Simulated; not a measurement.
Consider SiC (Moissanite, P6_3mc), space group P6_3mc.

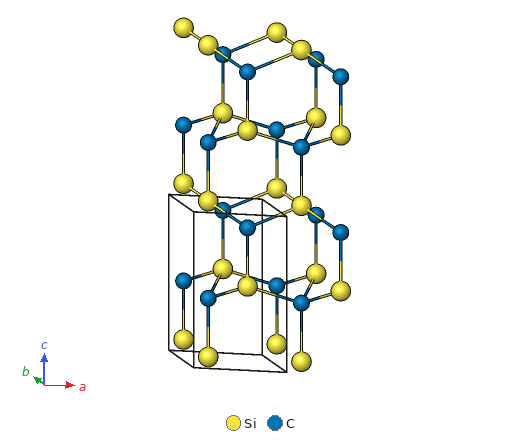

The structure (silicon yellow, carbon blue). 2×2×2 cells are drawn. Some periodic images of atoms are drawn too.

Symmetry: P6_3mc, No. 186, hexagonal system. The conventional cell has a = 3.092 Å, b = 3.092 Å, c = 5.074 Å, α = 90.00°, β = 90.00°, γ = 120.00°. Nearest to Si lie 4 C at 1.89 to 1.91 Å. Nearest to C lie 4 Si at 1.89 to 1.91 Å. Farther neighbours are not listed.

```
Si C
1.0
     3.09192    0.00000    0.00000
    -1.54596    2.67768    0.00000
     0.00000    0.00000    5.07419
Si C
2 2
Direct
  0.33333 0.66667 0.00458
  0.66667 0.33333 0.50458
  0.33333 0.66667 0.38042
  0.66667 0.33333 0.88042
```

Computed with an electronic-structure code: DFT PBE, scalar-relativistic, plane waves, PAW; PAW set soft_1. Settings: cutoff 420 eV, 9×9×6 k-mesh, fixed occupations, PAW set soft 1.

Question: Give the Born charge (rows field, columns displacement) at this level of theory.

Neutrality makes the Born charges add up to zero. The most electronegative element, C, alone carries negative charge. Symmetry leaves 2 kinds of site among the 4 atoms, and equivalent atoms share their principal values. Mean Born charge (rows field, columns displacement): Si1 2.73, C3 -2.73 e.

Born charge (rows field, columns displacement) (e), principal values of the symmetric part by kind of site:

| atom | atoms with these values | low | middle | high | mean |
| --- | --- | --- | --- | --- | --- |
| Si1 | 2 | 2.66 | 2.66 | 2.86 | 2.73 |
| C3 | 2 | -2.86 | -2.66 | -2.66 | -2.73 |

In full for Si1:

```
2.66 0.00 0.00
0.00 2.66 0.00
0.00 0.00 2.86
```

Run time: 62 s on 8 threads of Arm Neoverse V2, shared host (DFPT phonons and Raman tensors, PBE, SiC, 4 atoms, k-mesh 9×9×6, cutoff 420 eV).

[Logs are printed without paths, hosts, clocks, repeated set-up lines and the standing remarks that a program may print on its own settings, such as how far it seeks lower states.]

[Hosts, paths, dates, database ids (printed as entryN), source tags and the programs' standing remarks are cut or masked in the printed files.]
